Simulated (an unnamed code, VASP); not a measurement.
# Cross-check of HgPd (Potarite) between VASP and the unnamed code

Aim: how closely do two programs agree when they are given the same cell, functional and k mesh?

Calculated with the unnamed code; plane waves, with VASP 6.6.1 beside it; relaxation of cell and atoms at LDA.

### Step 1. The structure

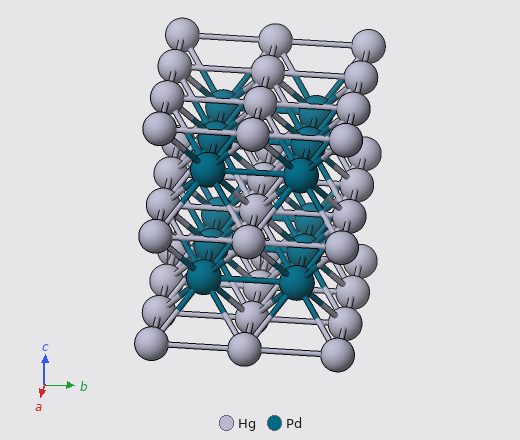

The starting structure, seen slightly off an axis (mercury light grey, palladium blue). 3×2×2 cells are drawn. Some periodic images of atoms are drawn too.

Structure file:

```cif
data_structure
_symmetry_space_group_name_H-M 'P 1'
_symmetry_Int_Tables_number 1
_cell_length_a 3.0260
_cell_length_b 3.0260
_cell_length_c 3.7020
_cell_angle_alpha 90.000
_cell_angle_beta 90.000
_cell_angle_gamma 90.000
_cell_volume 33.90
loop_
_atom_site_label
_atom_site_type_symbol
_atom_site_fract_x
_atom_site_fract_y
_atom_site_fract_z
_atom_site_occupancy
Hg1 Hg 0.00000 0.00000 0.00000 1
Pd2 Pd 0.50000 0.50000 0.50000 1
```

### Step 2. VASP: relaxation of cell and atoms, LDA

The relaxed volume is the usual yardstick between codes: its relative difference is about their pressure difference at one cell divided by the bulk modulus.

Lines of VASP's logs that name or quote its potential files are left out.

Contents of INCAR:

```
SYSTEM = HgPd
PREC = Accurate
ENCUT = 520
EDIFF = 1E-06
NELM = 100
ISMEAR = -1
SIGMA = 0.05
LREAL = .FALSE.
ALGO = Normal
GGA = CA
NBANDS = 17
LORBIT = 11
LWAVE = .FALSE.
LCHARG = .FALSE.
KPAR = 2
IBRION = 2
NSW = 60
ISIF = 3
EDIFFG = -0.01
```

Contents of POSCAR:

```
HgPd
1.0
    3.0260000000      0.0000000000      0.0000000000
    0.0000000000      3.0260000000      0.0000000000
    0.0000000000      0.0000000000      3.7020000000
Hg Pd
1 1
Direct
    0.0000000000      0.0000000000      0.0000000000
    0.5000000000      0.5000000000      0.5000000000
```

Contents of KPOINTS:

```
Automatic mesh
0
Gamma
6 6 5
0 0 0
```

PAW data sets: Hg and Pd (PBE family, release 64).

Run with:

```
> mpirun -np 2 vasp_std
```

Numbers of over 12 decimals in the logs are rounded to 6 here.

Log:

```text
[banner, memory and clock lines left out]
running    2 mpi-ranks, on    1 nodes
 distrk:  each k-point on    1 cores,    2 groups
 distr:  one band on    1 cores,    1 groups

 POSCAR found type information on POSCAR HgPd
 POSCAR found :  2 types and       2 ions
|                                                                             |
|               ----> ADVICE to this user running VASP <----                  |
|                                                                             |
|     You enforced a specific xc type in the INCAR file but a different       |
|     [... a line on the potential file left out ...]
|     I HOPE YOU KNOW WHAT YOU ARE DOING!                                     |
|                                                                             |

 LDA part: xc-table for (Slater(with rela. corr.)+CA(PZ))
 , standard interpolation
 POSCAR, INCAR and KPOINTS ok, starting setup
 FFT: planning ... GRIDC
 FFT: planning ... GRID_SOFT
 FFT: planning ... GRID
 WAVECAR not read
 entering main loop
       N       E                     dE             d eps       ncg     rms          rms(c)
DAV:   1     0.150967700954E+03    0.15097E+03   -0.12102E+04  1020   0.130E+03
DAV:   2    -0.565299699005E+01   -0.15662E+03   -0.14872E+03  1040   0.313E+02
DAV:   3    -0.850006744740E+01   -0.28471E+01   -0.28392E+01  1208   0.484E+01
DAV:   4    -0.851121347895E+01   -0.11146E-01   -0.11145E-01  1266   0.265E+00
DAV:   5    -0.851134217027E+01   -0.12869E-03   -0.12869E-03  1257   0.324E-01    0.997E+00
DAV:   6    -0.804503022759E+01    0.46631E+00   -0.83569E-01  1196   0.145E+01    0.691E+00
DAV:   7    -0.800159016718E+01    0.43440E-01   -0.21164E-01  1174   0.429E+00    0.273E+00
DAV:   8    -0.799399289459E+01    0.75973E-02   -0.37790E-02  1184   0.206E+00    0.121E+00
DAV:   9    -0.799160879408E+01    0.23841E-02   -0.90195E-03  1145   0.129E+00    0.141E-01
DAV:  10    -0.799159626646E+01    0.12528E-04   -0.24068E-04  1230   0.139E-01    0.539E-02
DAV:  11    -0.799158677414E+01    0.94923E-05   -0.32169E-05  1142   0.561E-02    0.498E-03
DAV:  12    -0.799158662921E+01    0.14493E-06   -0.20477E-06   852   0.216E-02
   1 F= -.79915866E+01 E0= -.79889473E+01  d E =-.799159E+01
[...]
2 F= -.79834547E+01 E0= -.79811445E+01  d E =0.813192E-02
[...]
3 F= -.79985832E+01 E0= -.79961050E+01  d E =-.699658E-02
[...]
4 F= -.79985787E+01 E0= -.79960989E+01  d E =-.699204E-02
[...]
5 F= -.79986006E+01 E0= -.79961390E+01  d E =-.219465E-04
[...]
6 F= -.79986528E+01 E0= -.79962428E+01  d E =-.741083E-04
 curvature:  -2.44 expect dE=-0.679E-04 dE for cont linesearch -0.270E-04
 ZBRENT: increasing intervall
 opt :   8.8056  next Energy=    -7.998696 (dE=-0.117E-03)
 bond charge predicted
       N       E                     dE             d eps       ncg     rms          rms(c)
DAV:   1    -0.800028847316E+01   -0.16357E-02   -0.11632E-01  1054   0.268E+00    0.223E-01
DAV:   2    -0.799914986892E+01    0.11386E-02   -0.57115E-04  1141   0.264E-01    0.119E-01
DAV:   3    -0.799865089328E+01    0.49898E-03   -0.62623E-04  1076   0.220E-01    0.293E-02
DAV:   4    -0.799865361224E+01   -0.27190E-05   -0.42496E-05  1121   0.636E-02    0.216E-02
DAV:   5    -0.799865351360E+01    0.98641E-07   -0.84532E-07   600   0.106E-02
   7 F= -.79986535E+01 E0= -.79963060E+01  d E =-.748434E-04
 curvature:  -3.90 expect dE=-0.506E-04 dE for cont linesearch -0.259E-04
 trial: gam= 0.00000 g(F)=  0.564E-61 g(S)=  0.130E-04 ort =-0.127E-04 (trialstep = 0.247E+01)
 search vector abs. value=  0.130E-04
 reached required accuracy - stopping structural energy minimisation
```

Hardware: 2 MPI ranks of AMD EPYC 7R43 (Zen 3), shared host.

Parts of OUTCAR (step 2):

```text
ion  position               nearest neighbor table
   1  0.000  0.000  0.000-   2 2.83   2 2.83   2 2.83   2 2.83   2 2.83   2 2.83   2 2.83   2 2.83

  LATTYP: Found a simple tetragonal cell.
 ALAT       =     3.0260000000
 C/A-ratio  =     1.2233972241

 Subroutine GETGRP returns: Found 16 space group operations
 (whereof 16 operations were pure point group operations)

The static configuration has the point symmetry D_4h.

 Found     30 irreducible k-points:

   k-points           NKPTS =     30   k-points in BZ     NKDIM =     30   number of bands    NBANDS=     17

   dimension x,y,z NGX =    24 NGY =   24 NGZ =   28
   dimension x,y,z NGXF=    48 NGYF=   48 NGZF=   56

   ENCUT  =  520.0 eV  38.22 Ry    6.18 a.u.   5.63  5.63  6.88*2*pi/ulx,y,z

   NELECT =      22.0000    total number of electrons

 k-points in reciprocal lattice and weights: Automatic mesh
   0.00000000  0.00000000  0.00000000       0.006
   0.16666667  0.00000000  0.00000000       0.022
   0.33333333  0.00000000  0.00000000       0.022
   0.50000000  0.00000000  0.00000000       0.011
   0.16666667  0.16666667  0.00000000       0.022
   0.33333333  0.16666667  0.00000000       0.044
   0.50000000  0.16666667  0.00000000       0.022
   0.33333333  0.33333333  0.00000000       0.022
   0.50000000  0.33333333  0.00000000       0.022
[...]
0.50000000  0.33333333  0.40000000       0.044
   0.50000000  0.50000000  0.40000000       0.011

 average (electrostatic) potential at core
       1 -36.6641       2 -73.2766

 E-fermi :   7.0158

 k-point     1 :       0.0000    0.0000    0.0000
  band No.  band energies     occupation
    ...
      7       3.4535      2.00000
      8       4.1309      2.00000
      9       5.3607      2.00000
     10       5.3607      2.00000
     11       5.4750      2.00000
     12       9.6272      0.00000
     13      15.0124      0.00000
     14      15.0124      0.00000
     15      15.6705      0.00000
     16      22.0522      0.00000
    ...

 k-point     2 :       0.1667    0.0000    0.0000
  band No.  band energies     occupation
    ...
      7       3.5541      2.00000
      8       4.1545      2.00000
      9       4.6071      2.00000
     10       5.1408      2.00000
     11       5.2426      2.00000
     12      11.0967      0.00000
     13      11.9783      0.00000
     14      16.1052      0.00000
     15      16.2449      0.00000
     16      22.6433      0.00000
    ...

 k-point     3 :       0.3333    0.0000    0.0000
  band No.  band energies     occupation
    ...
      7       3.4231      2.00000
      8       3.6569      2.00000
      9       4.2800      2.00000
     10       4.5777      2.00000
     11       4.9938      2.00000
     12       8.3932      0.00000
     13      14.1199      0.00000
     14      16.4199      0.00000
     15      18.8588      0.00000
     16      20.5237      0.00000
    ...

  Total       -0.0160600     -0.0160600      0.0047262      0.0000000      0.0000000     -0.0000000
  in kB       -0.7745025     -0.7745025      0.2279258      0.0000000      0.0000000     -0.0000000
  external PRESSURE =      -0.4403597 kB  Pullay stress =       0.0000000 kB

  energy-cutoff  :      520.00
  volume of cell :       33.22
      direct lattice vectors                 reciprocal lattice vectors
     3.014551193 -0.000000000 -0.000000000     0.331724338 -0.000000000 -0.000000000
    -0.000000000  3.014551193 -0.000000000     0.000000000  0.331724338 -0.000000000
     0.000000000  0.000000000  3.655844837     0.000000000  0.000000000  0.273534585

 POSITION                                       TOTAL-FORCE (eV/Angst)
 -----------------------------------------------------------------------------------
      0.00000      0.00000     -0.00000         0.000000      0.000000      0.000000
      1.50728      1.50728      1.82792        -0.000000     -0.000000      0.000000
 -----------------------------------------------------------------------------------
    total drift:                                0.000000      0.000000     -0.000000

  FREE ENERGIE OF THE ION-ELECTRON SYSTEM (eV)
  ---------------------------------------------------
  free  energy   TOTEN  =        -7.9986535136 eV

  energy  without entropy=       -7.9939584921  energy(sigma->0) =       -7.99630600

 reached required accuracy - stopping structural energy minimisation

 total charge
# of ion       s       p       d       tot
------------------------------------------
    1        0.757   0.503   9.340  10.600
    2        0.387   0.412   8.638   9.438
--------------------------------------------------
tot          1.145   0.916  17.978  20.038

[... 3 further parts left out ...]
```

CONTCAR:

```
HgPd
   1.00000000000000
     3.0145511926974922   -0.0000000000000000   -0.0000000000000000
    -0.0000000000000000    3.0145511926974922   -0.0000000000000000
     0.0000000000000000    0.0000000000000000    3.6558448365849503
  Hg              Pd
     1     1
Direct
     0.0000000000000000    0.0000000000000000    0.0000000000000000
     0.5000000000000000    0.5000000000000000    0.5000000000000000
```

### Step 3. The unnamed code: relaxation of cell and atoms, LDA

The unnamed code runs on its default PAW (the set named soft_2) files.

The same cell, functional (in two slightly different forms), mesh and smearing now go to the unnamed code, which takes its cutoff from its data sets.

Contents of input.yaml:

```yaml
crystal:
  lattice:
    - [3.026, 0.0, 0.0]
    - [0.0, 3.026, 0.0]
    - [0.0, 0.0, 3.702]
  atoms:
    - { symbol: Hg, position: [0.0, 0.0, 0.0] }
    - { symbol: Pd, position: [0.5, 0.5, 0.5] }
hamiltonian:
  xc: lda
  pseudopotentials: { kind: paw }
kpoints:
  mp_grid: { grid: [6, 6, 5] }
scf:
  occupations: { method: fermi_dirac, width: 0.05 }
relax:
  f_tol: 0.01
  max_steps: 60
  cell: { stress_tol: 0.05 }
output:
  forces: true
  stress: true
```

Run with:

```
> dft run input.yaml --threads 4 --pin off --max-ram 9216MiB --backend cpu --events-out ev --progress --plain --runs-dir out
```

Log:

```text
Engine: dft, aarch64-unknown-linux-gnu
Pseudopotentials: kind: paw
Pseudopotential: Hg, paw, valence charge 20, recommended cutoff 420 eV (normal), Hg.paw
Pseudopotential: Pd, paw, valence charge 18, recommended cutoff 420 eV (normal), Pd.paw
Functional definition: SPW92
  exchange = slater_x
  correlation = pw_c
Crystal: 2 atoms, lattice volume = 33.898 Å³
Basis set: ecut = 420 eV, 629 PW (Γ)
Bands: 23, of which v1, the nominal top of the filled ones, is band 19 counted from 1 (18 counted from 0)
Symmetry: 16 space group operations
Space group: P4/mmm (ITA 123), of the structure as read, at distance tolerance 3.2e-5 Å
k-points: 30 of 180
Non-local potential: Hg, projectors of the file, l = 0: 3, l = 1: 2, l = 2: 2, l = 3: 1
Non-local potential: Pd, projectors of the file, l = 0: 2, l = 1: 2, l = 2: 2, l = 3: 1
PAW form: soft (Blöchl's): semilocal exchange-correlation on the pseudo side does not see the compensation charge
PAW frozen core: Hg, regenerated for the run's functional, and the local potential with it (the file was generated under x = pbe(κ = 0.804, μ = 0.219515), c = pbe(β = 0.066725))
PAW frozen core: Pd, regenerated for the run's functional, and the local potential with it (the file was generated under x = pbe(κ = 0.804, μ = 0.219515), c = pbe(β = 0.066725))
PAW one-centre angular grid: Hg, 590 points (default); XC on 64 Gauss nodes
PAW one-centre angular grid: Pd, 590 points (default); XC on 64 Gauss nodes
Initial density: superposition of atomic densities (neutral atoms: chi_scale 0, normalization atom), corrected by the library's trained network
Initial wavefunctions: pseudopotential atomic-orbital guess
Functional: x = slater, c = lda
SCF iter   1: F=—  HF=-20367.545969 eV  |F-HF|=—  |Δ(HF+E_count)|=         —  Δρ=1.50e-2  dr2=8.29e-2  ethr=1.77e-3  ⟨swp⟩=5.6  Hψ=2760  notcnv=0
preconditioner: auto → Kerker (q_TF=auto, 2.781 Å⁻¹)  [metal: Δε(μ)=0.046 eV  Ē_g=11.296 eV  σ=0.050 eV  W_gap=0.23  n_scr=14 (ndim 8)  ℏωp=29.9 eV  f_vac=0.000  D(μ)=0.68/eV (n_scr^D=2)]
SCF iter   2: F=—  HF=-20367.529750 eV  |F-HF|=—  |Δ(HF+E_count)|=   1.62e-2  Δρ=4.06e-3  dr2=2.90e-3  ethr=2.18e-4  ⟨swp⟩=2.1  Hψ=1162  notcnv=0  defer=1
preconditioner: auto → none  [insulator: Δε(μ)=0.133 eV  Ē_g=11.326 eV  σ=0.050 eV  W_gap=0.58  n_scr=14 (ndim 8)  ℏωp=29.9 eV  f_vac=0.000  D(μ)=0.58/eV (n_scr^D=2)  ε∞_Penn≈8.0]
SCF iter   3: F=—  HF=-20367.528745 eV  |F-HF|=—  |Δ(HF+E_count)|=   1.01e-3  Δρ=1.39e-3  dr2=2.38e-4  ethr=7.64e-6  ⟨swp⟩=2.6  Hψ=1189  notcnv=0  defer=1
SCF iter   4: F=—  HF=-20367.528696 eV  |F-HF|=—  |Δ(HF+E_count)|=   4.82e-5  Δρ=2.94e-4  dr2=1.17e-5  ethr=6.26e-7  ⟨swp⟩=2.6  Hψ=1225  notcnv=0  defer=1
SCF iter   5: F=—  HF=-20367.528713 eV  |F-HF|=—  |Δ(HF+E_count)|=   1.63e-5  Δρ=4.91e-5  dr2=4.75e-7  ethr=3.08e-8  ⟨swp⟩=2.5  Hψ=1170  notcnv=0  defer=1
SCF iter   6: F=-20367.528713 eV  HF=-20367.528713 eV  |F-HF|=8.75e-9  |Δ(HF+E_count)|=   6.73e-7  Δρ=1.00e-5  dr2=3.70e-8  ethr=2.63e-10  ⟨swp⟩=4.0  Hψ=2250  notcnv=0
SCF 1 converged in 6 iterations: F = -20367.528713 eV  dr2 = 3.70e-8
  greatest PAW one-centre occupation: 1.000 electrons in one spin orbital (limit 2), on the Hg atom at site 0 (counted from 0), in its partial waves of l = 0
relax step   1: F+E_penalty+E_count = -20367.52871335 eV  Δ(F+E_penalty+E_count) = +0.000e0 eV  max|allowed force component| = 5.029e-29 eV/Å  Δτ_max = 0.0000 Å  P = -4.966 GPa  Ω = 33.898 Å³  (6 SCF iters, dr2 threshold 1.00e-7 eV, accepted)
[...]
relax step   2: F+E_penalty+E_count = -20367.49542906 eV  Δ(F+E_penalty+E_count) = +3.328e-2 eV  max|allowed force component| = 2.485e-29 eV/Å  Δτ_max = 0.0000 Å  P = +10.301 GPa  Ω = 31.115 Å³  energy of the carried Pulay correction = +7.260e-4 eV  (6 SCF iters, dr2 threshold 2.00e-7 eV, rejected (line search))
[...]
relax step   3: F+E_penalty+E_count = -20367.54618147 eV  Δ(F+E_penalty+E_count) = -1.747e-2 eV  max|allowed force component| = 5.187e-29 eV/Å  Δτ_max = 0.0000 Å  P = -0.652 GPa  Ω = 32.941 Å³  energy of the carried Pulay correction = +2.430e-4 eV  (7 SCF iters, accepted)
[...]
relax step   4: F+E_penalty+E_count = -20367.54656730 eV  Δ(F+E_penalty+E_count) = -3.858e-4 eV  max|allowed force component| = 4.575e-29 eV/Å  Δτ_max = 0.0000 Å  P = -0.009 GPa  Ω = 32.815 Å³  energy of the carried Pulay correction = +2.762e-4 eV  (6 SCF iters, dr2 threshold 2.00e-7 eV, accepted)
[...]
relax step   5: F+E_penalty+E_count = -20367.54665039 eV  Δ(F+E_penalty+E_count) = -8.309e-5 eV  max|allowed force component| = 1.282e-29 eV/Å  Δτ_max = 0.0000 Å  P = +0.081 GPa  Ω = 32.797 Å³  energy of the carried Pulay correction = +2.812e-4 eV  (6 SCF iters, dr2 threshold 7.35e-8 eV, accepted)
[...]
relax step   6: F+E_penalty+E_count = -20367.54667009 eV  Δ(F+E_penalty+E_count) = -1.970e-5 eV  max|allowed force component| = 1.952e-29 eV/Å  Δτ_max = 0.0000 Å  P = +0.002 GPa  Ω = 32.813 Å³  energy of the carried Pulay correction = +2.778e-4 eV  (6 SCF iters, dr2 threshold 3.83e-8 eV, accepted)
[...]
relax step   7: F+E_penalty+E_count = -20367.54636477 eV  Δ(F+E_penalty+E_count) = +3.053e-4 eV  max|allowed force component| = 6.903e-30 eV/Å  Δτ_max = 0.0000 Å  P = +0.009 GPa  Ω = 32.813 Å³  stress off target by 4.69e-2 GPa  SCF on the basis re-selected at this cell (its energy is not comparable with the rows above)  (6 SCF iters)
basis re-selected at this cell: Δ(F+E_penalty+E_count) = +3.053e-4 eV, ΔP = +0.007 GPa vs the last step (what re-selecting the basis moved, of the pressure what is left beyond the Pulay correction that the steps carried, after the strain that the cell walked since its last selection, with what the two solves' SCF thresholds leave and, on support functions, any second-order correction that the steps lacked; it is no m [...]
SCF converged after 6 iterations
Free energy (F): -20367.546365 eV
Harris-Foulkes:  -20367.546365 eV  (|F-HF|=0.00e0)
Internal energy: -20367.541782 eV  (E = F + TS)
E sigma→0 (E₀):  -20367.544073 eV
Entropy (-TS):   -0.004583 eV (-2.291 meV/atom)
Fermi energy:    20.326958 eV
--- Per-component energies (eV) ---
  E_band       = -426.221858
  E_kinetic    = 1120.655503
  E_local      = -3823.399394  (includes V_loc(G=0)·N_el)
  E_nonlocal   = 303.389928
  E_hartree    = 1613.558445
  E_xc         = -388.301752
  E_vxc        = -475.538039  (∫ρ·V_xc dr)
  E_paw        = -13277.744767  (= ΣΔE_a)
  E_vpaw       = -778.447780  (= ΣTr[D̂ρ^β])
  E_aug_tail   = 0.001040  (compensation charges beyond the density's cutoff)
  E_ewald      = -5916.957613
  E_core_change = 1.256827  (= ΣΔE_core)
  E_smearing   = -0.004583  (= −TS)
  E_closure    = -0.000000  (closes the sum)
  Σ components = -20367.546365   (vs F -20367.546365, Δ=0.00e0)
--- Forces (eV/Å), atoms counted from 1 ---
  atom   1  Hg     0.00000000    -0.00000000     0.00000000
  atom   2  Pd     0.00000000     0.00000000     0.00000000
  max |Σ_I F_I| component: 1.30e-29 eV/Å
--- Stress (GPa, compression-positive) ---
       -0.009489       0.000000       0.000000
        0.000000      -0.009489       0.000000
        0.000000       0.000000       0.046858
  P = ⅓ Tr σ = 0.0093 GPa (0.093 kbar)
--- Relaxed structure (6 steps of the walk, 5 accepted, 1 SCFs on fresh bases) ---
  F+E_penalty+E_count = -20367.54636477 eV   max|allowed force component| = 6.903e-30 eV/Å   (the final SCF, on the basis selected at the relaxed cell)
  cell:  # Å, volume = 32.8132 Å³
    - [3.003174, 0, 0.0]
    - [0, 3.003174, 0.0]
    - [0.0, 0.0, 3.638204]
  atoms:
    - { symbol: Hg, position: [0, 0, 0.0] }
    - { symbol: Pd, position: [0.5, 0.5, 0.5] }
```

Elapsed: 2.9 s, on 4 threads of Arm Neoverse V2, shared host; peak memory 0.31 GiB.

### Step 4. Comparison

Known differences besides the PAW data sets themselves: the two LDA forms differ slightly; both relaxations stop at a tolerance, which leaves soft axes loose, and VASP keeps its plane-wave basis; the data sets hold 38 valence electrons in the unnamed code (default PAW (the set named soft_2) files) and 22 in VASP; the cutoff is 420 eV in the unnamed code and 520 eV in VASP; the unnamed code makes its cores anew for this functional, VASP keeps those of its PBE data sets; the unnamed code adds a Pulay correction to the stress that steers its cell, VASP none. Total energies have different zeros and are not compared.

Compared:

| quantity | unnamed code | VASP | difference |
| --- | --- | --- | --- |
| volume (Å³) | 32.81 | 33.22 | -1.23 % |
| edge a after relaxation, in the typed setting (Å) | 3.003 | 3.015 | -0.38 % |
| edge c after relaxation, in the typed setting (Å) | 3.638 | 3.656 | -0.48 % |

The walks stopped with 0.01 GPa left in the unnamed code and -0.04 GPa in VASP; each walk ends within a tolerance, so the volume difference is uncertain by about these residues over the bulk modulus, most in soft cells.

A further unnamed-code single point at VASP's end cell gives -2.00 GPa where VASP has -0.04 GPa.

### Step 5. What came out

```json
{
 "difference in volume (relaxation of cell and atoms, LDA)": "-1.2 %"
}
```

In words: The difference in volume is -1.2 % (relaxation of cell and atoms, LDA), at about the 1.2 % picked in this series as the mark of a large difference, as far as the stopping tolerances let one tell. A pressure difference of -1.96 GPa at VASP's end cell goes with -1.2 % of volume. Differences of this kind measure data sets and numerical settings, not the functional's error against experiment.

[Lines on the potential files, build, host, timing and source positions are cut from VASP's logs without a mark.]

[Logs are printed without paths, hosts, clocks, repeated set-up lines and the standing remarks that a program may print on its own settings, such as how far it seeks lower states.]

[Hosts, paths, dates, database ids (printed as entryN), source tags and the programs' standing remarks are cut or masked in the printed files.]
